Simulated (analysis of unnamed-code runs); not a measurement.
# A hopping polaron: electron on Fe in FePO₄

In FePO₄ (P3₁21) one electron was added, which traps itself on an Fe atom with the lattice distorted round it. The picture follows the energy (PBEsol+U, 72 atoms) while all atoms move in a straight line from the structure with the electron on one atom to that with it on another, 5.1 Å away, keeping the lowest state found at each point.

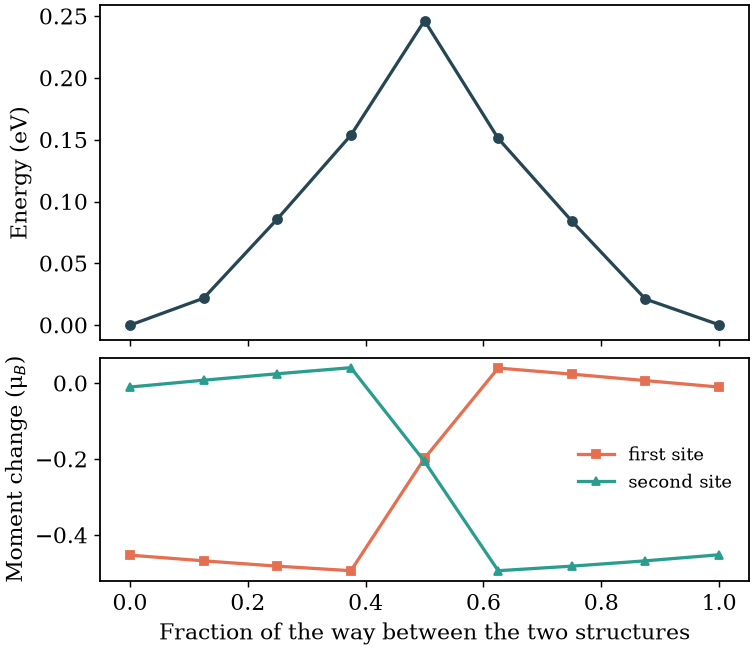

The energy rises to 0.25 eV halfway, and both ends are alike. At the start the electron sits on the first Fe atom, whose moment differs from that in the host by −0.45 μB; at the end it sits on the second. At the top both atoms share it (−0.20 and −0.21 μB). The host's moments were all set parallel; with another order the hop can cost something else. The straight line between the structures isn't the lowest path, and only a few of its points were run, so this is a rough figure for the barrier. Both the trapping and the barrier depend on the U that was chosen.

Unless a measurement is named, the values are calculated.

Measured cost of this study's runs, whether or not they are used above (PBEsol+U, spin-polarised, FePO4, cutoff 420 eV), all on 1 × NVIDIA GB200 (shared by up to 2 runs) with 32 threads of Arm Neoverse V2, shared host:

| run | atoms | charge | k-mesh | runs | wall time |
| --- | --- | --- | --- | --- | --- |
| cell relaxation | 18 | 0 | 6×6×3 | 1 | 9.2 s |
| relaxation of atoms | 72 | 0 | 1×1×1 | 1 | 4.7 s |
| relaxation of atoms | 72 | -1 | 1×1×1 | 2 | 12 to 14 s each |
| SCF, from a saved state | 72 | -1 | 1×1×1 | 10 | 2.7 to 28 s each |
| SCF | 72 | -1 | 1×1×1 | 1 | 16 s |

Each time is that of one step. Some steps read the files of earlier runs, which need not all be listed here.
